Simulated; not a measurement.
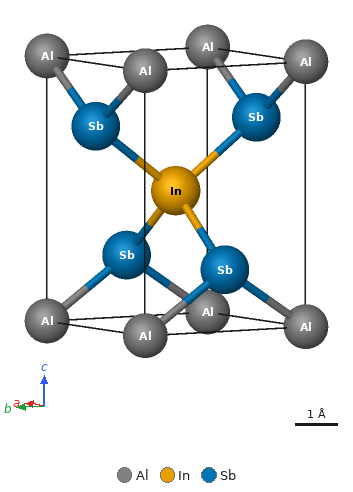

*The input geometry (ball-and-stick view of the cell of the calculation, seen at an oblique angle).*

# AlInSb2: single-point calculation

- system: AlInSb2 (P1, 4 atoms in the cell)
- method: DFT r2SCAN, scalar-relativistic, plane waves, PAW, no spin polarisation

The structure derives from a Materials Project entry. It belongs to a series of runs on one base structure; here: all atoms moved at random, sigma 0.02 A a component. Figures and captions count atoms from 1; the log counts them from 0 in places.

Input file:
```yaml
crystal:
  lattice:
    - [4.4978524136, 0.0, 0.0]
    - [0.0, 4.4978524136, 0.0]
    - [0.0, 0.0, 6.358030458]
  atoms:
    - { symbol: Al, position: [-0.0004215162, -0.0027736181, 0.0007509424] }
    - { symbol: In, position: [0.5050965957, 0.498566624, 0.5029339452] }
    - { symbol: Sb, position: [0.0004865044, 0.5014078998, 0.2325844427] }
    - { symbol: Sb, position: [0.494838416, 0.0027990943, 0.7637306697] }
basis:
  ecutwfc: 500
kpoints:
  mp_grid: { grid: [6, 6, 4] }
hamiltonian:
  xc: r2scan
scf:
  occupations: { method: gaussian, width: 0.05 }
output:
  forces: true
  stress: true
  eigenvalues: true
  write_density: true
  write_potential: true
  elf: true
  volumetric_format: npy
```

Launched with:
```bash
dft run input.yaml --threads 1 --pin off --max-ram 2560MiB --backend cpu --events-out ev --progress --plain --runs-dir out
```

The program's output:
```
Engine: dft, x86_64-unknown-linux-gnu
Pseudopotentials: kind: paw
Pseudopotential: Al, paw, valence charge 3, recommended cutoff 500 eV (meta_gga), Al.paw
Pseudopotential: In, paw, valence charge 13, recommended cutoff 500 eV (meta_gga), In.paw
Pseudopotential: Sb, paw, valence charge 15, recommended cutoff 500 eV (meta_gga), Sb.paw
Functional definition: r2SCAN
  parameter k0 = 0.174
  parameter k1 = 0.065
  parameter a1 = 4.9479
  exchange = r2scan_x(k0 = k0, k1 = k1, a1 = a1)
  correlation = r2scan_c
Crystal: 4 atoms, lattice volume = 128.627 Å³
Basis set: ecut = 500 eV, 3299 PW (Γ), exchange–correlation on 144×144×192 points (64 copies of the dense FFT grid, shifted against one another)
Bands: 28, of which v1, the nominal top of the filled ones, is band 23 counted from 1 (22 counted from 0)
Symmetry: 1 space group operations
Space group: P1 (ITA 1), of the structure as read, at distance tolerance 5.0e-5 Å
k-points: 76 of 144 (time reversal used)
Non-local potential: Al, projectors of the file, l = 0: 2, l = 1: 2, l = 2: 1
Non-local potential: In, projectors of the file, l = 0: 2, l = 1: 2, l = 2: 2, l = 3: 2
Non-local potential: Sb, projectors of the file, l = 0: 2, l = 1: 2, l = 2: 2, l = 3: 2
PAW form: soft (Blöchl's): semilocal exchange-correlation on the pseudo side does not see the compensation charge
PAW frozen core: Al, regenerated for the run's functional (the file was generated under x = pbe(κ = 0.804, μ = 0.2195149727645171), c = pbe(β = 0.06672455060314922))
PAW frozen core: In, regenerated for the run's functional (the file was generated under x = pbe(κ = 0.804, μ = 0.2195149727645171), c = pbe(β = 0.06672455060314922))
PAW frozen core: Sb, regenerated for the run's functional (the file was generated under x = pbe(κ = 0.804, μ = 0.2195149727645171), c = pbe(β = 0.06672455060314922))
PAW one-centre angular grid: Al, 302 points (default); XC on 160 Gauss nodes
PAW one-centre angular grid: In, 590 points (default); XC on 289 of its mesh's 2783 points in the sphere
PAW one-centre angular grid: Sb, 590 points (default); XC on 160 Gauss nodes
Initial density: superposition of atomic densities (neutral atoms: chi_scale 0, normalization atom), corrected by the library's trained network
Initial wavefunctions: pseudopotential atomic-orbital guess
Functional: x = r2scan, c = r2scan; τ floored in thin density (d = 2e-4 eV/Å³)
SCF iter   1: F=—  HF=-19151.439214 eV  |F-HF|=—  |Δ(HF+E_count)|=         —  Δρ=5.04e-3  dr2=2.54e-2  dr2_τ=1.25e-2  ethr=1.77e-3  ⟨swp⟩=7.9  Hψ=10710  notcnv=0
preconditioner: auto → Resta (q_TF=auto, 2.299 Å⁻¹)  ε∞=2.9  [insulator: Δε(μ)=0.842 eV  Ē_g=12.001 eV  σ=0.050 eV  W_gap=1.00  n_scr=28 (ndim 8)  ℏωp=16.7 eV  f_vac=0.060  D(μ)=0.00/eV (n_scr^D=0)  ε∞_Penn≈2.9]
SCF iter   2: F=—  HF=-19151.459832 eV  |F-HF|=—  |Δ(HF+E_count)|=   2.06e-2  Δρ=2.20e-3  dr2=5.48e-3  dr2_τ=8.10e-5  ethr=5.53e-5  ⟨swp⟩=2.0  Hψ=4031  notcnv=0  defer=76
SCF iter   3: F=—  HF=-19151.459389 eV  |F-HF|=—  |Δ(HF+E_count)|=   4.43e-4  Δρ=6.37e-4  dr2=4.60e-4  dr2_τ=1.04e-5  ethr=1.19e-5  ⟨swp⟩=2.0  Hψ=2457  notcnv=0  defer=76
SCF iter   4: F=—  HF=-19151.459418 eV  |F-HF|=—  |Δ(HF+E_count)|=   2.89e-5  Δρ=1.00e-4  dr2=1.93e-5  dr2_τ=6.63e-7  ethr=9.99e-7  ⟨swp⟩=2.0  Hψ=2640  notcnv=0  defer=76
SCF iter   5: F=—  HF=-19151.459427 eV  |F-HF|=—  |Δ(HF+E_count)|=   8.60e-6  Δρ=2.94e-5  dr2=1.56e-6  dr2_τ=3.70e-8  ethr=4.19e-8  ⟨swp⟩=2.0  Hψ=2673  notcnv=0  defer=76
SCF iter   6: F=-19151.459427 eV  HF=-19151.459427 eV  |F-HF|=4.57e-8  |Δ(HF+E_count)|=   7.29e-7  Δρ=8.12e-6  dr2=7.13e-8  dr2_τ=1.85e-9  ethr=2.17e-10  ⟨swp⟩=13.1  Hψ=17296  notcnv=0
SCF 1 converged in 6 iterations: F = -19151.459427 eV  dr2 = 7.13e-8
  greatest PAW one-centre occupation: 0.993 electrons in one spin orbital (limit 2), on the Sb atom at site 3 (counted from 0), in its partial waves of l = 2
```

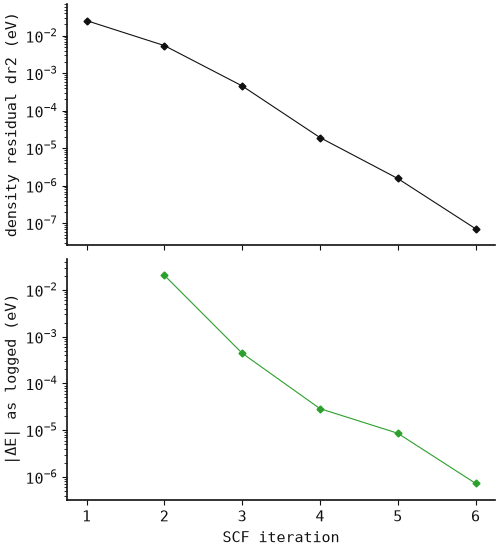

*Convergence of the self-consistent field: density residual dr2 and size of the energy change against the SCF iteration.*

The residual falls at every step.

```
SCF converged after 6 iterations
Free energy (F): -19151.459427 eV
Harris-Foulkes:  -19151.459427 eV  (|F-HF|=4.57e-8)
Internal energy: -19151.459427 eV  (E = F + TS)
E sigma→0 (E₀):  -19151.459427 eV
Fermi energy:    6.951068 eV
--- Per-component energies (eV) ---
  E_band       = -507.229905
  E_kinetic    = 678.015867
  E_local      = -5311.206929  (includes V_loc(G=0)·N_el)
  E_nonlocal   = 1105.617867
  E_hartree    = 2337.759189
  E_xc         = -490.876667
  E_vxc        = -341.173752  (∫ρ·V_xc dr)
  E_paw        = -13864.884879  (= ΣΔE_a)
  E_vpaw       = -1336.358390  (= ΣTr[D̂ρ^β])
  E_aug_tail   = 0.000006  (compensation charges beyond the density's cutoff)
  E_vtau       = 22.352378  (kinetic-family band-sum trace: ∫τ·v_τ [+ j·A + Jᵃ·Aᵃ] dr)
  E_ewald      = -3607.801393
  E_core_change = 1.917512  (= ΣΔE_core)
  E_smearing   = -0.000000  (= −TS)
  E_closure    = -0.000000  (closes the sum)
  Σ components = -19151.459427   (vs F -19151.459427, Δ=0.00e0)
--- Forces (eV/Å), atoms counted from 1 ---
  atom   1  Al    -0.14817402     0.14925185    -0.09644842
  atom   2  In    -0.13006737     0.14553785    -0.24558184
  atom   3  Sb     0.11494901    -0.13517778     0.08267104
  atom   4  Sb     0.16329351    -0.15961032     0.25936031
  max |Σ_I F_I| component: 1.60e-6 eV/Å
--- Stress (GPa, compression-positive) ---
       -0.403431       0.009399      -0.355145
        0.009399       0.464726      -0.352753
       -0.355147      -0.352752       0.050633
  P = ⅓ Tr σ = 0.0373 GPa (0.373 kbar)
--- Band table (eV; the first three rows and the last of 76) ---
  k-point 0: bands = ["-22.6610", "-22.6544", "-22.6373", "-22.6264", "-22.6246", "-22.6241", "-22.6201", "-22.6125", "-22.5993", "-22.5941", "-8.5805", "-8.5155", "-8.5059", "-8.4518", "-8.4438", "-4.5748", "-2.5468", "0.6322", "4.0859", "4.1255", "6.2719", "6.4043", "6.5075", "7.3947", "8.0276", "8.1127", "9.6787", "9.7532"]
  k-point 1: bands = ["-22.6610", "-22.6544", "-22.6372", "-22.6265", "-22.6246", "-22.6241", "-22.6201", "-22.6126", "-22.5993", "-22.5941", "-8.5813", "-8.5157", "-8.5061", "-8.4512", "-8.4438", "-4.3796", "-3.0359", "1.3839", "4.2909", "4.3307", "4.8286", "5.8606", "5.9495", "7.8742", "8.4197", "9.0038", "9.3864", "10.5328"]
  k-point 2: bands = ["-22.6609", "-22.6543", "-22.6370", "-22.6267", "-22.6246", "-22.6240", "-22.6202", "-22.6126", "-22.5993", "-22.5941", "-8.5821", "-8.5159", "-8.5063", "-8.4506", "-8.4438", "-3.8594", "-3.7830", "2.7010", "3.2639", "4.7022", "4.7323", "5.2009", "5.2872", "8.1287", "8.3966", "9.4835", "9.7457", "12.0817"]
  k-point 75: bands = ["-22.6615", "-22.6504", "-22.6380", "-22.6267", "-22.6255", "-22.6217", "-22.6171", "-22.6126", "-22.5968", "-22.5955", "-8.5684", "-8.5538", "-8.4838", "-8.4638", "-8.4396", "-2.5321", "-2.5062", "0.7854", "0.8365", "3.3581", "3.5176", "3.6792", "3.6966", "10.5053", "10.7085", "10.7274", "10.8664", "11.1806"]
```

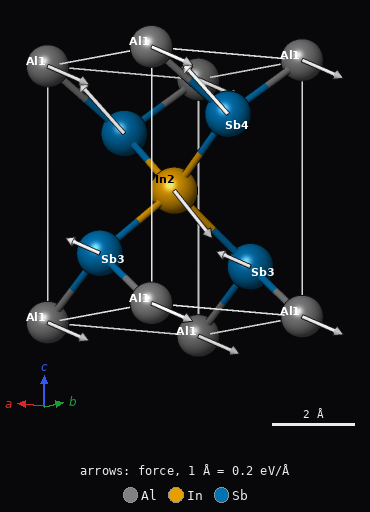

*Forces on the atoms as white arrows (ball-and-stick view of the cell of the calculation, seen at an oblique angle; atoms are numbered from 1 in the order of the input).*

The largest act on Sb4 (0.35 eV/Å); In2 (0.31 eV/Å); Al1 (0.23 eV/Å); Sb3 (0.20 eV/Å). The geometry is not a stationary point of this energy.

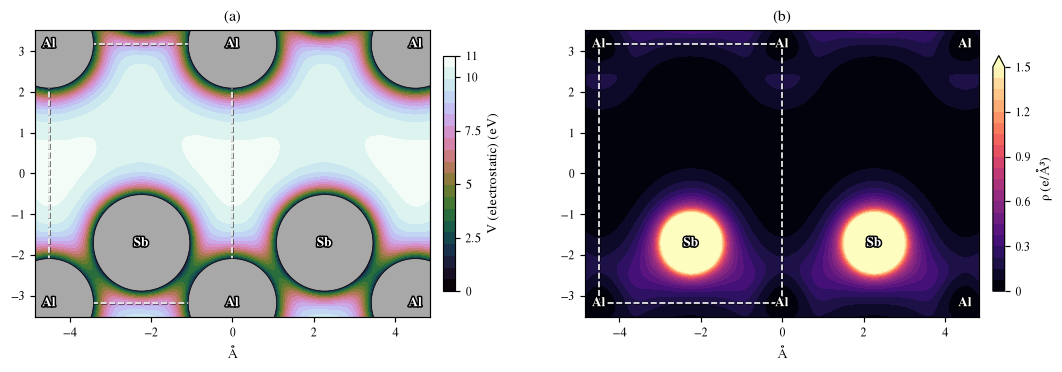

*(a) electrostatic potential energy of an electron; (b) valence electron density on the (100) plane of the conventional cell. Grey discs, where drawn, cover atomic cores.*

Al–Sb (2.67 Å): the density is about 0.41 e/Å³ at the midpoint. Al–Sb (2.70 Å): the density is about 0.4 e/Å³ at the midpoint. Away from the nuclei the density in this plane falls to 0.01 e/Å³ at its lowest. Outside the cores the potential energy rises away from the atoms and is highest about 2.8 Å from the nearest atoms; outside the discs it spans about 10 eV, and its zero is arbitrary. In a PAW calculation such maps are meaningful between the atoms, not at the nuclei.

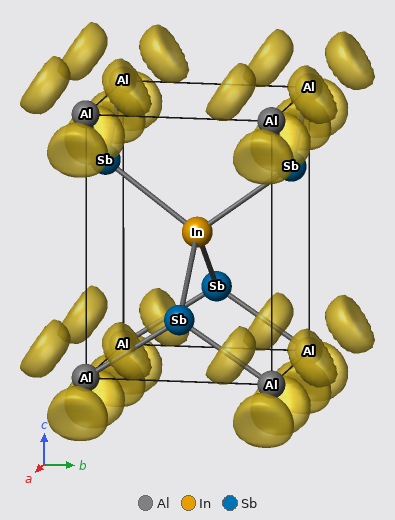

*Isosurface of the electron localisation function at 0.75 (yellow), seen slightly off an axis. Core shells and regions of very low density are left out. Sticks mark near contacts. The outline is the cell set on symmetry axes.*

Along the contacts the grid gives the following. In–Sb (2.78 Å): the ELF peaks at about 0.65 between the atoms.

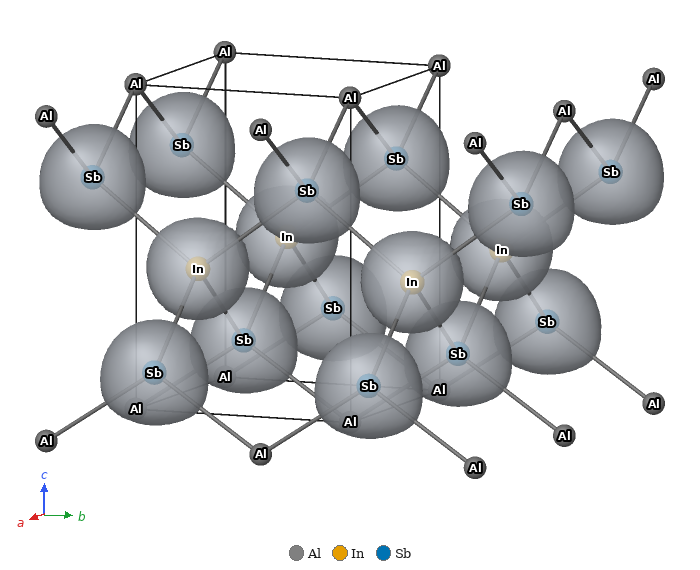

*Isosurface of the valence pseudo-density at 0.5 e/Å³ (grey), seen slightly off an axis. Sticks mark near contacts. The outline is the cell set on symmetry axes.*

At this value the density breaks into separate islands; it holds about 70 % of the electrons treated as valence (semicore included). It is pinched off along the Al–Sb (2.67 Å), In–Sb (2.78 Å), Al–Sb (2.73 Å) and In–Sb (2.85 Å) contacts. On the grid the lowest density along these lines, outside the cores, is 0.31 e/Å³ (Al–Sb, 2.67 Å), 0.38 e/Å³ (In–Sb, 2.78 Å), 0.29 e/Å³ (Al–Sb, 2.73 Å) and 0.34 e/Å³ (In–Sb, 2.85 Å).

Key numbers:

- outcome: converged
- space group (tolerance 0.01 Å): P1 (1)
- electrons treated: 46
- free energy: −19151.4594 eV
- Fermi energy: 6.951 eV
- gap on the k-point mesh: 0.89 eV
- pressure: 0.04 GPa
- largest force (length of the vector): 0.346 eV/Å
- hardware: 1 thread of AMD EPYC (Zen 3), 189 GiB of memory available, shared host
- wall time: 3 min
- peak memory: 0.72 GiB
